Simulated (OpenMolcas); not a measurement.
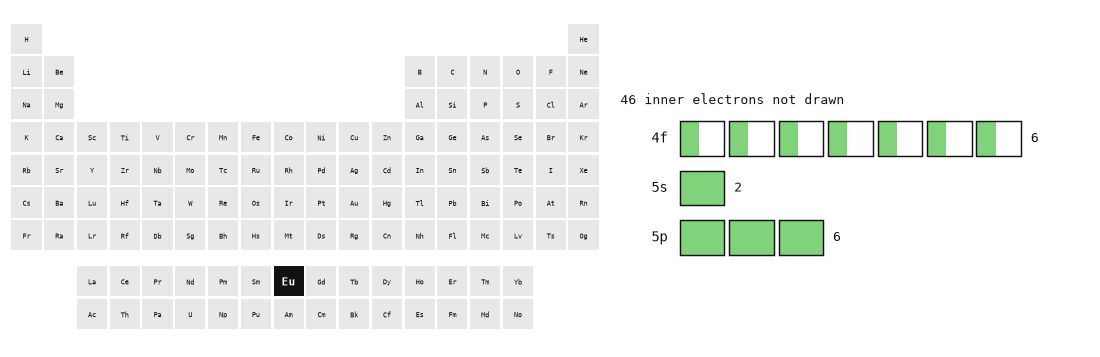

Fig. 1: Left, the place of europium in the periodic table; right, the outer shells of the leading configuration of the lowest level: a box for each of the 2l + 1 orbitals, shaded by the share of the shell that is filled, with the electron count at the right.

## Multiconfigurational calculation: Eu³⁺ (part 1 of 2)

System: Eu³⁺, among 8 point charges of −1.5 e at 2.87 Å, cube (Oh), whose field is part of the energies.
Method: state-averaged CASSCF, active space 6 electrons in the shell 4f, basis ANO-RCC-VDZP, DKH2 scalar Hamiltonian, spin-orbit coupling by RASSI with atomic mean-field integrals (OpenMolcas).

**Output (extracts)**
```
--- SEWARD ---
Basis set label: EU.ANO-RCC...7S6P4D2F1G.

      Electronic valence basis set:
      ------------------
      Associated Effective Charge  63.000000 au
      Associated Actual Charge     63.000000 au
      Nuclear Model: Point charge

      Shell  nPrim  nBasis  Cartesian Spherical Contaminant
         s      25       7        X
         p      22       6        X
         d      15       4                 X
         f      11       2                 X
         g       4       1                 X
                  Relativistic Douglas-Kroll-Hess integrals:
                    - DKH order of Hamiltonian: 2
                    - DKH order of Properties : 0
                  Atomic mean-field integrals
--- RASSCF ---
Wave function specifications:
      -----------------------------

      Number of closed shell electrons          54
      Number of electrons in active shells       6
      Max number of holes in RAS1 space          0
      Max nr of electrons in RAS3 space          0
      Number of inactive orbitals               27
      Number of active orbitals                  7
      Number of secondary orbitals              34
      Spin quantum number                      3.0
      State symmetry                             1
Orbital specifications:
      -----------------------

      Symmetry species                           1   2
                                                ag  au
      Frozen orbitals                            0   0
      Inactive orbitals                         15  12
      Active orbitals                            0   7
      RAS1 orbitals                              0   0
      RAS2 orbitals                              0   7
      RAS3 orbitals                              0   0
      Secondary orbitals                        21  13
      Deleted orbitals                           0   0
      Number of basis functions                 36  32
      Number of CSFs                             7
      Number of root(s) required                 7
      Iter CI   SX   CI       RASSCF       Energy    max ROT     max BLB   max BLB  Level Ln srch  Step   QN
          iter iter root      energy       change     param      element    value   shift minimum  type update
 Nr of preliminary CI iterations:   1
      Total energies have been shifted. Add               -10000.00 au
        1   1    7    0  -840.00507957    0.00E+00   9.36E-02   10  23 2 -2.95E-01*  0.00   0.00    SX    NO
        2   1    8    0  -840.11274362   -1.08E-01* -7.39E-02   14  27 1 -1.49E-01*  0.22   0.00    SX    NO
        3   1    7    0  -840.14070992   -2.80E-02* -5.35E-02    8  24 2  1.05E-01*  0.00   0.00    SX    NO
        4   1    8    0  -840.14919362   -8.48E-03* -4.33E-02   12  25 2  7.91E-02*  0.15   0.00    SX    NO
        5   1    7    0  -840.15577917   -6.59E-03* -1.70E-02    9  25 2  6.23E-02*  0.00   0.57    LS   YES
        6   1    7    0  -840.16545336   -9.67E-03* -1.85E-03    9  25 2  7.06E-03*  0.04   1.10    QN   YES
        7   1    6    0  -840.16554057   -8.72E-05*  1.22E-03   16  22 2 -4.56E-04*  0.05   0.98    QN   YES
        8   1    6    0  -840.16554072   -1.47E-07* -1.15E-03   16  22 2  4.11E-04*  0.05   0.52    SX   YES
        9   1    5    0  -840.16554076   -3.72E-08* -5.66E-04   16  22 2 -4.07E-04*  0.05   0.51    LS   YES
       10   1    5    0  -840.16554161   -8.47E-07*  5.06E-06    9  25 2 -3.52E-05   0.05   1.00    QN   YES
       11   1    3    0  -840.16554161   -7.99E-10   3.95E-07   12  22 2  6.28E-07   0.05   1.00    QN   YES
      Convergence after 11 iterations
       12   1    3    0  -840.16554161    1.82E-12   3.95E-07   12  29 2 -1.47E-07   0.05   1.00    QN   YES
      Natural orbitals and occupation numbers for root  1
      sym 2:   1.000000  -0.000000   1.000000   1.000000   1.000000   1.000000   1.000000
      Natural orbitals and occupation numbers for root  2
      sym 2:   1.000000   0.000000   1.000000   1.000000   1.000000   1.000000   1.000000
      Natural orbitals and occupation numbers for root  3
      sym 2:   0.000000   1.000000   1.000000   1.000000   1.000000   1.000000   1.000000
::    RASSCF root number  1 Total energy: -10840.16636056
::    RASSCF root number  2 Total energy: -10840.16553682
::    RASSCF root number  3 Total energy: -10840.16553682
::    RASSCF root number  4 Total energy: -10840.16553682
::    RASSCF root number  5 Total energy: -10840.16527341
::    RASSCF root number  6 Total energy: -10840.16527341
::    RASSCF root number  7 Total energy: -10840.16527341
--- RASSCF ---
Wave function specifications:
      -----------------------------

      Number of closed shell electrons          54
      Number of electrons in active shells       6
      Max number of holes in RAS1 space          0
      Max nr of electrons in RAS3 space          0
      Number of inactive orbitals               27
      Number of active orbitals                  7
      Number of secondary orbitals              34
      Spin quantum number                      2.0
      State symmetry                             1
Orbital specifications:
      -----------------------

      Symmetry species                           1   2
                                                ag  au
      Frozen orbitals                            0   0
      Inactive orbitals                         15  12
      Active orbitals                            0   7
      RAS1 orbitals                              0   0
      RAS2 orbitals                              0   7
      RAS3 orbitals                              0   0
      Secondary orbitals                        21  13
      Deleted orbitals                           0   0
      Number of basis functions                 36  32
      Number of CSFs                           140
      Number of root(s) required               140
      Iter CI   SX   CI       RASSCF       Energy    max ROT     max BLB   max BLB  Level Ln srch  Step   QN
          iter iter root      energy       change     param      element    value   shift minimum  type update
 Nr of preliminary CI iterations:   1
        1   1    0    0-10839.94220268    0.00E+00   0.00E+00   18  31 2 -1.71E-02*  0.00   0.00    SX    NO
      Natural orbitals and occupation numbers for root  1
      sym 2:   0.828875   0.809407   0.950230   0.950563   0.814484   0.806632   0.839809
      Natural orbitals and occupation numbers for root  2
      sym 2:   0.898953   0.809407   0.782337   0.922476   0.927503   0.780724   0.878599
      Natural orbitals and occupation numbers for root  3
      sym 2:   0.820191   0.913342   0.924329   0.780121   0.780322   0.911518   0.870178
::    RASSCF root number  1 Total energy: -10840.05500384
::    RASSCF root number  2 Total energy: -10840.05500384
::    RASSCF root number  3 Total energy: -10840.05487353
::    RASSCF root number  4 Total energy: -10840.05487353
::    RASSCF root number  5 Total energy: -10840.05487353
::    RASSCF root number  6 Total energy: -10840.03945050
::    RASSCF root number  7 Total energy: -10840.03944746
::    RASSCF root number  8 Total energy: -10840.03944746
::    RASSCF root number  9 Total energy: -10840.03944746
::    RASSCF root number 10 Total energy: -10840.03944590
::    RASSCF root number 11 Total energy: -10840.03944590
::    RASSCF root number 12 Total energy: -10840.03889133
::    RASSCF root number 13 Total energy: -10840.03889133
::    RASSCF root number 14 Total energy: -10840.03889133
::    RASSCF root number 15 Total energy: -10840.03882467
::    RASSCF root number 16 Total energy: -10840.03882467
::    RASSCF root number 17 Total energy: -10840.03882467
::    RASSCF root number 18 Total energy: -10840.03865291
::    RASSCF root number 19 Total energy: -10840.03865291
::    RASSCF root number 20 Total energy: -10840.03862134
::    RASSCF root number 21 Total energy: -10840.03862134
::    RASSCF root number 22 Total energy: -10840.03862134
::    RASSCF root number 23 Total energy: -10840.03339203
::    RASSCF root number 24 Total energy: -10840.03339203
::    RASSCF root number 25 Total energy: -10840.03339203
::    RASSCF root number 26 Total energy: -10840.03320110
::    RASSCF root number 27 Total energy: -10840.03320110
::    RASSCF root number 28 Total energy: -10840.03308904
::    RASSCF root number 29 Total energy: -10840.03308904
::    RASSCF root number 30 Total energy: -10840.03308904
--- RASSCF ---
Wave function specifications:
      -----------------------------

      Number of closed shell electrons          54
      Number of electrons in active shells       6
      Max number of holes in RAS1 space          0
      Max nr of electrons in RAS3 space          0
      Number of inactive orbitals               27
      Number of active orbitals                  7
      Number of secondary orbitals              34
      Spin quantum number                      1.0
      State symmetry                             1
Orbital specifications:
      -----------------------

      Symmetry species                           1   2
                                                ag  au
      Frozen orbitals                            0   0
      Inactive orbitals                         15  12
      Active orbitals                            0   7
      RAS1 orbitals                              0   0
      RAS2 orbitals                              0   7
      RAS3 orbitals                              0   0
      Secondary orbitals                        21  13
      Deleted orbitals                           0   0
      Number of basis functions                 36  32
      Number of CSFs                           588
      Number of root(s) required               162
      Iter CI   SX   CI       RASSCF       Energy    max ROT     max BLB   max BLB  Level Ln srch  Step   QN
          iter iter root      energy       change     param      element    value   shift minimum  type update
 Nr of preliminary CI iterations:   1
        1   1    0    0-10839.93463666    0.00E+00   0.00E+00   18  31 2 -1.82E-02*  0.00   0.00    SX    NO
      Natural orbitals and occupation numbers for root  1
      sym 2:   0.869582   0.867842   0.836579   0.848898   0.855500   0.865267   0.856331
      Natural orbitals and occupation numbers for root  2
      sym 2:   0.868235   0.836869   0.855880   0.855515   0.866073   0.868977   0.848451
      Natural orbitals and occupation numbers for root  3
      sym 2:   0.869425   0.856261   0.848761   0.855450   0.867972   0.865466   0.836665
::    RASSCF root number  1 Total energy: -10839.96150024
::    RASSCF root number  2 Total energy: -10839.96150024
::    RASSCF root number  3 Total energy: -10839.96150024
::    RASSCF root number  4 Total energy: -10839.95618133
::    RASSCF root number  5 Total energy: -10839.95618133
::    RASSCF root number  6 Total energy: -10839.95618133
::    RASSCF root number  7 Total energy: -10839.95614851
::    RASSCF root number  8 Total energy: -10839.95614851
::    RASSCF root number  9 Total energy: -10839.95614104
::    RASSCF root number 10 Total energy: -10839.95614104
::    RASSCF root number 11 Total energy: -10839.95614104
::    RASSCF root number 12 Total energy: -10839.95613480
::    RASSCF root number 13 Total energy: -10839.95609866
::    RASSCF root number 14 Total energy: -10839.95609866
::    RASSCF root number 15 Total energy: -10839.95609866
::    RASSCF root number 16 Total energy: -10839.95598013
::    RASSCF root number 17 Total energy: -10839.95598013
::    RASSCF root number 18 Total energy: -10839.95598013
::    RASSCF root number 19 Total energy: -10839.95597783
::    RASSCF root number 20 Total energy: -10839.95597783
::    RASSCF root number 21 Total energy: -10839.95587507
::    RASSCF root number 22 Total energy: -10839.95587507
::    RASSCF root number 23 Total energy: -10839.95587507
::    RASSCF root number 24 Total energy: -10839.95586904
::    RASSCF root number 25 Total energy: -10839.95586904
::    RASSCF root number 26 Total energy: -10839.95586904
::    RASSCF root number 27 Total energy: -10839.95187925
::    RASSCF root number 28 Total energy: -10839.95187925
::    RASSCF root number 29 Total energy: -10839.95187925
::    RASSCF root number 30 Total energy: -10839.95184880
```

(Continued in part 2.) Outcome of the run: converged.

Cost: the OpenMolcas run behind this took 60 s (wall time) on one thread (processor not recorded). The command was `OMP_NUM_THREADS=1 MOLCAS_MEM=2252 MOLCAS_PROJECT=a pymolcas a.inp > a.log`.
